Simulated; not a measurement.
# A hop: V_F in K₂TiF₆

An F vacancy in K₂TiF₆ (P3̄m1), in a supercell of 108 atoms with charge +1. A path for an F atom between two relaxed sites was found by the nudged elastic band method with three images, the highest of which climbs to the saddle (PBEsol). Points are images; the line only guides the eye.

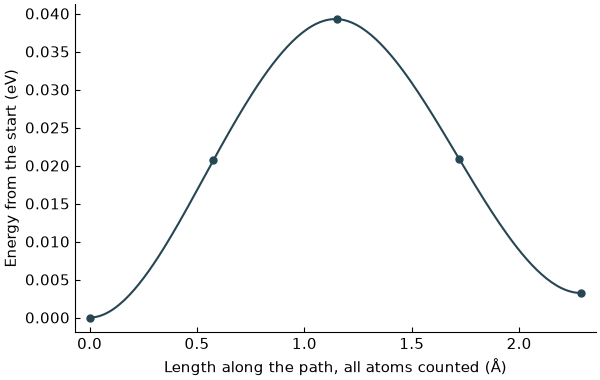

The barrier is 0.04 eV, the same both ways to within 0.01 eV. At the highest image the moving F atom is 1.83 Å from its nearest neighbour, a Ti atom, against 1.84 Å at the start. With an assumed attempt frequency of 10¹³ per second, that means about 4.0 × 10¹² hops per second at 500 K. Charged cells stand in a uniform background.

Unless a measurement is named, the values are calculated.

Run time: 11 s on 1 × NVIDIA GB200 (shared by up to 2 runs) with 32 threads of Arm Neoverse V2, shared host (nudged elastic band, PBEsol, K24Ti12F71, 107 atoms, charge +1, k-mesh 1×1×1, cutoff 420 eV).
